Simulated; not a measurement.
## CoSi2: single-point calculation

System: CoSi2 (I4/mcm, 6 atoms in the cell).
Method: DFT, PBE, plane waves, PAW, no spin polarisation.

The structure was made by swapping elements on the sites of another compound; it need not be a known phase.

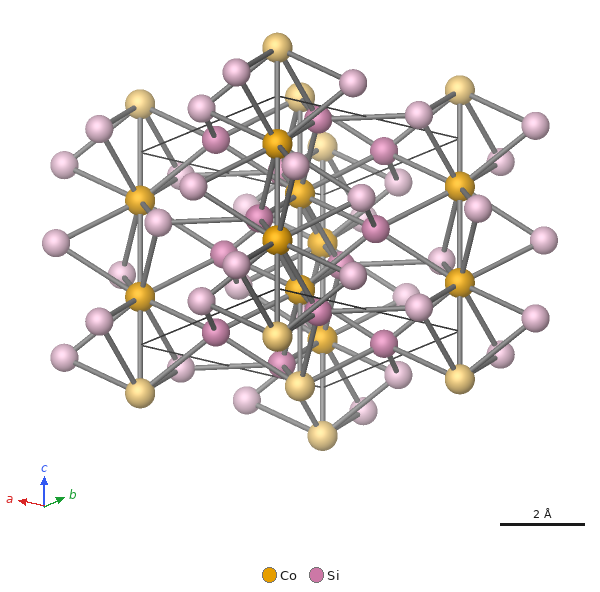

Figure 1. The input geometry (ball-and-stick view of the cell 2 times as large as that of the calculation, set on its symmetry axes, seen at an oblique angle; neighbours outside the cell are drawn fainter).

**Input**
```yaml
crystal:
  lattice:
    - [-2.7388816516, 2.7388816516, 2.430763189]
    - [2.7388816516, -2.7388816516, 2.430763189]
    - [2.7388816516, 2.7388816516, -2.430763189]
  atoms:
    - { symbol: Co, position: [0.25, 0.25, 0.0] }
    - { symbol: Co, position: [0.75, 0.75, 0.0] }
    - { symbol: Si, position: [0.6575472773, 0.1575472773, 0.8150945545] }
    - { symbol: Si, position: [0.1575472773, 0.3424527227, 0.5] }
    - { symbol: Si, position: [0.3424527227, 0.8424527227, 0.1849054455] }
    - { symbol: Si, position: [0.8424527227, 0.6575472773, 0.5] }
basis:
  ecutwfc: 420
kpoints:
  mp_grid: { grid: [10, 10, 10], shift: [0.5, 0.5, 0.5] }
hamiltonian:
  xc: pbe
scf:
  occupations: { method: gaussian, width: 0.1 }
output:
  forces: true
  eigenvalues: true
  stress: true
```

Run on 1 thread of Intel Xeon @ 2.50GHz (Skylake/Cascade Lake), 192 GiB of memory available, shared host.

Run as:
```bash
dft run input.yaml --threads 1 --pin off --max-ram 2560MiB --backend cpu --events-out ev --progress --plain --runs-dir out
```

**What the program printed**
```
Engine: dft, x86_64-unknown-linux-gnu
Pseudopotentials: kind: paw
Pseudopotential: Co, paw, valence charge 17, recommended cutoff 420 eV (normal), Co.paw
Pseudopotential: Si, paw, valence charge 4, recommended cutoff 420 eV (normal), Si.paw
Functional definition: PBE
  parameter kappa = 0.804
  parameter beta = 0.06672455060314922
  exchange = pbe_x(kappa = kappa, mu = beta*pi^2/3)
  correlation = pbe_c(beta = beta)
Crystal: 6 atoms, lattice volume = 72.937 Å³
Basis set: ecut = 420 eV, 1401 PW (Γ), exchange–correlation on 64×64×64 points (8 copies of the dense FFT grid, shifted against one another)
Bands: 31, of which v1, the nominal top of the filled ones, is band 25 counted from 1 (24 counted from 0)
Symmetry: 16 space group operations
Space group: I4/mcm (ITA 140), of the structure as read, at distance tolerance 4.2e-5 Å
k-points: 99 of 1000
Non-local potential: Co, projectors of the file, l = 0: 3, l = 1: 2, l = 2: 3, l = 3: 1
Non-local potential: Si, projectors of the file, l = 0: 2, l = 1: 2, l = 2: 2
PAW form: soft (Blöchl's): semilocal exchange-correlation on the pseudo side does not see the compensation charge
PAW one-centre angular grid: Co, 590 points (default); XC on 64 Gauss nodes
PAW one-centre angular grid: Si, 110 points (default); XC on 64 Gauss nodes
Initial density: superposition of atomic densities (neutral atoms: chi_scale 0, normalization atom), corrected by the library's trained network
Initial wavefunctions: pseudopotential atomic-orbital guess
Functional: x = pbe(κ = 0.804, μ = 0.2195149727645171), c = pbe(β = 0.06672455060314922)
SCF iter   1: F=—  HF=-12797.665426 eV  |F-HF|=—  |Δ(HF+E_count)|=         —  Δρ=8.10e-3  dr2=4.29e-2  ethr=1.77e-3  ⟨swp⟩=6.8  Hψ=13878  notcnv=0
preconditioner: auto → Kerker (q_TF=auto, 2.562 Å⁻¹)  [metal: Δε(μ)=0.027 eV  Ē_g=6.852 eV  σ=0.100 eV  W_gap=0.15  n_scr=16 (ndim 8)  ℏωp=25.4 eV  f_vac=0.000  D(μ)=2.41/eV (n_scr^D=16)]
SCF iter   2: F=—  HF=-12797.663255 eV  |F-HF|=—  |Δ(HF+E_count)|=   2.17e-3  Δρ=2.83e-3  dr2=6.52e-3  ethr=8.58e-5  ⟨swp⟩=1.0  Hψ=3861  notcnv=0
SCF iter   3: F=—  HF=-12797.662612 eV  |F-HF|=—  |Δ(HF+E_count)|=   6.43e-4  Δρ=1.15e-3  dr2=1.23e-3  ethr=1.30e-5  ⟨swp⟩=2.1  Hψ=4584  notcnv=0
SCF iter   4: F=—  HF=-12797.662465 eV  |F-HF|=—  |Δ(HF+E_count)|=   1.47e-4  Δρ=2.20e-4  dr2=2.66e-5  ethr=2.46e-6  ⟨swp⟩=2.4  Hψ=4280  notcnv=0
SCF iter   5: F=—  HF=-12797.662472 eV  |F-HF|=—  |Δ(HF+E_count)|=   6.38e-6  Δρ=4.16e-5  dr2=1.05e-6  ethr=5.32e-8  ⟨swp⟩=2.4  Hψ=4437  notcnv=0
SCF iter   6: F=—  HF=-12797.662472 eV  |F-HF|=—  |Δ(HF+E_count)|=   9.00e-8  Δρ=2.48e-5  dr2=3.89e-7  ethr=2.00e-10  ⟨swp⟩=9.1  Hψ=15077  notcnv=0
SCF iter   7: F=-12797.662472 eV  HF=-12797.662472 eV  |F-HF|=2.91e-8  |Δ(HF+E_count)|=   2.97e-8  Δρ=6.06e-6  dr2=1.97e-8  ethr=2.00e-10  ⟨swp⟩=3.0  Hψ=11102  notcnv=0
SCF 1 converged in 7 iterations: F = -12797.662472 eV  dr2 = 1.97e-8
  greatest PAW one-centre occupation: 1.000 electrons in one spin orbital (limit 2), on the Co atom at site 1 (counted from 0), in its partial waves of l = 1
```

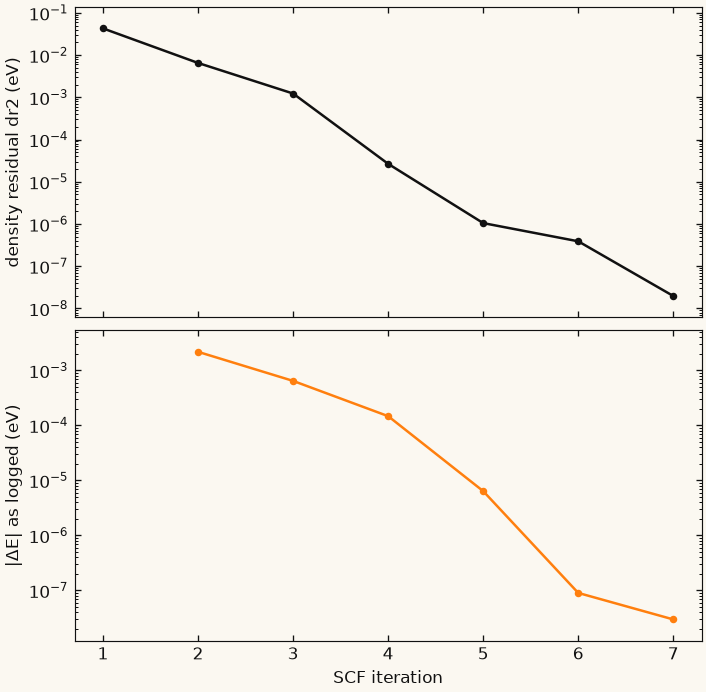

Figure 2. Convergence of the self-consistent field: density residual dr2 and size of the energy change against the SCF iteration. The residual falls at every step.

```
SCF converged after 7 iterations
Free energy (F): -12797.662472 eV
Harris-Foulkes:  -12797.662472 eV  (|F-HF|=2.91e-8)
Internal energy: -12797.650349 eV  (E = F + TS)
E sigma→0 (E₀):  -12797.656411 eV
Entropy (-TS):   -0.012122 eV (-2.020 meV/atom)
Fermi energy:    14.116445 eV
--- Per-component energies (eV) ---
  E_band       = -517.090604
  E_kinetic    = 1088.990658
  E_local      = -8409.547749  (includes V_loc(G=0)·N_el)
  E_nonlocal   = 1006.743085
  E_hartree    = 3698.332621
  E_xc         = -547.512741
  E_vxc        = -609.406179  (∫ρ·V_xc dr)
  E_paw        = -5082.095625  (= ΣΔE_a)
  E_vpaw       = -990.520492  (= ΣTr[D̂ρ^β])
  E_aug_tail   = 0.000144  (compensation charges beyond the density's cutoff)
  E_ewald      = -4552.560743
  E_smearing   = -0.012122  (= −TS)
  E_closure    = -0.000000  (closes the sum)
  Σ components = -12797.662472   (vs F -12797.662472, Δ=0.00e0)
--- Forces (eV/Å), atoms counted from 1 ---
  atom   1  Co    -0.00000000    -0.00000000    -0.00000000
  atom   2  Co    -0.00000000    -0.00000000     0.00000000
  atom   3  Si    -0.00841789    -0.00841789    -0.00000000
  atom   4  Si     0.00841789    -0.00841789    -0.00000000
  atom   5  Si     0.00841789     0.00841789    -0.00000000
  atom   6  Si    -0.00841789     0.00841789     0.00000000
  max |Σ_I F_I| component: 2.78e-17 eV/Å
--- Stress (GPa, compression-positive) ---
       -0.019527       0.000000       0.000000
        0.000000      -0.019527      -0.000000
        0.000000       0.000000       0.139914
  P = ⅓ Tr σ = 0.0336 GPa (0.336 kbar)
--- Band table (eV; the first three rows and the last of 99) ---
  k-point 0: bands = ["-80.8892", "-80.8646", "-44.2969", "-44.2028", "-44.2026", "-44.1801", "-44.1801", "-44.0783", "0.4905", "7.2562", "7.6113", "7.9436", "9.2555", "9.3538", "9.8942", "10.6354", "10.6738", "10.7769", "11.2823", "11.4778", "11.4812", "12.4182", "12.5240", "13.0039", "13.2597", "13.2741", "14.7786", "15.3585", "15.6461", "15.6987", "17.9542"]
  k-point 1: bands = ["-80.8892", "-80.8646", "-44.2970", "-44.2030", "-44.2026", "-44.1801", "-44.1799", "-44.0783", "0.7822", "6.2314", "7.1197", "7.9398", "9.2179", "9.6448", "9.8929", "10.1490", "10.8652", "11.0389", "11.0467", "11.5953", "11.7851", "12.5040", "12.6570", "13.2812", "13.3249", "13.8883", "15.0960", "15.9786", "16.0659", "16.1016", "17.6318"]
  k-point 2: bands = ["-80.8892", "-80.8646", "-44.2970", "-44.2034", "-44.2026", "-44.1801", "-44.1797", "-44.0783", "1.2610", "5.0337", "6.7344", "7.9111", "9.5054", "9.5667", "9.8120", "9.9495", "10.6865", "11.1782", "11.4165", "11.7615", "12.0369", "12.4721", "12.4835", "13.2403", "13.3300", "14.7310", "15.5173", "16.5812", "16.7878", "16.8079", "17.0388"]
  k-point 98: bands = ["-80.8897", "-80.8640", "-44.3029", "-44.2042", "-44.2042", "-44.1789", "-44.1789", "-44.0726", "3.9467", "4.8782", "5.1382", "5.8443", "6.8712", "6.9318", "9.8361", "9.9180", "10.8675", "11.5294", "11.8335", "12.3461", "12.7391", "13.1622", "13.1624", "14.5210", "14.8150", "15.0149", "16.1730", "16.4872", "18.1662", "18.2501", "18.2720"]
```

**Key numbers**

- outcome: converged
- space group (tolerance 0.01 Å): I4/mcm (140)
- electrons treated: 50
- free energy: −12797.6625 eV
- Fermi energy: 14.116 eV
- gap on the k-point mesh: none (metallic)
- pressure: 0.03 GPa
- largest force (length of the vector): 0.012 eV/Å
- wall time: 19 s
- peak memory: 0.5 GiB

**Notes**

Settings chosen away from the usual ones: kpoints.mp_grid.shift set to [0.5, 0.5, 0.5]. These settings are looser than, or depart from, a standard set-up, so the numbers are not reference values for this system. The run has no spin polarisation, so a magnetic state may lie lower.
